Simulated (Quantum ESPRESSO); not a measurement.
# Infrared spectrum of MgS from first principles

MgS, cubic, space group F4̄3m (No. 216); a = 5.599 Å. Zone-centre modes computed with LDA in Quantum ESPRESSO (a plane-wave cutoff of 816 eV and 8 × 8 × 8 k-points), at the computed lattice constants. Each line is drawn with a width of 10 cm⁻¹, chosen for the plot; the lines are those of transverse modes, and the longitudinal ones of polar modes lie higher.

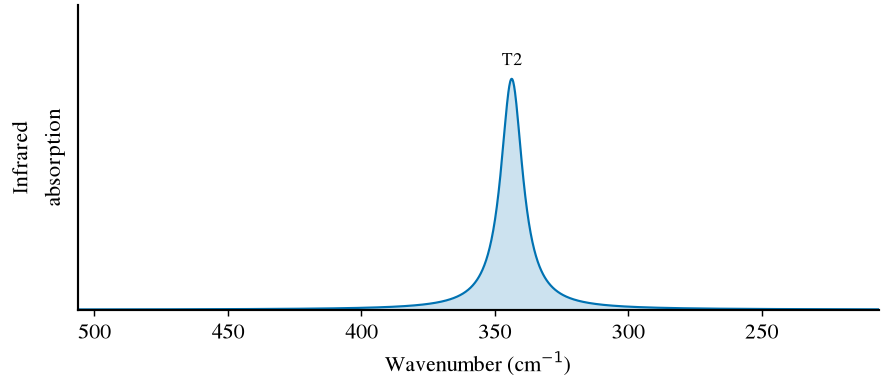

With two atoms in the primitive cell there are 3 optical modes. The two transverse ones lie at 343.6 cm⁻¹; the longitudinal one is lifted by its electric field.

MgS normally takes another structure (Fm3̄m).

Wall times in the study that this comes from, which may hold more runs than are used here (LDA, MgS, 2 atoms, k-mesh 8×8×8, cutoff 60 Ry), on shared hosts:

| program | run | hardware | wall time |
| --- | --- | --- | --- |
| Quantum ESPRESSO's pw.x | SCF | 4 MPI ranks of AMD EPYC 9R14 (Zen 4) | 3.9 s |
| Quantum ESPRESSO's ph.x | phonons by linear response | 4 MPI ranks of AMD EPYC 9R14 (Zen 4) | 50 s |
| Quantum ESPRESSO's dynmat.x | zone-centre modes, IR and Raman | 1 thread of AMD EPYC 9R14 (Zen 4) | 0.63 s |

Each time is that of one step. Some steps read the files of earlier runs, which need not all be listed here.

[This study's Quantum ESPRESSO runs used version 7.5.]
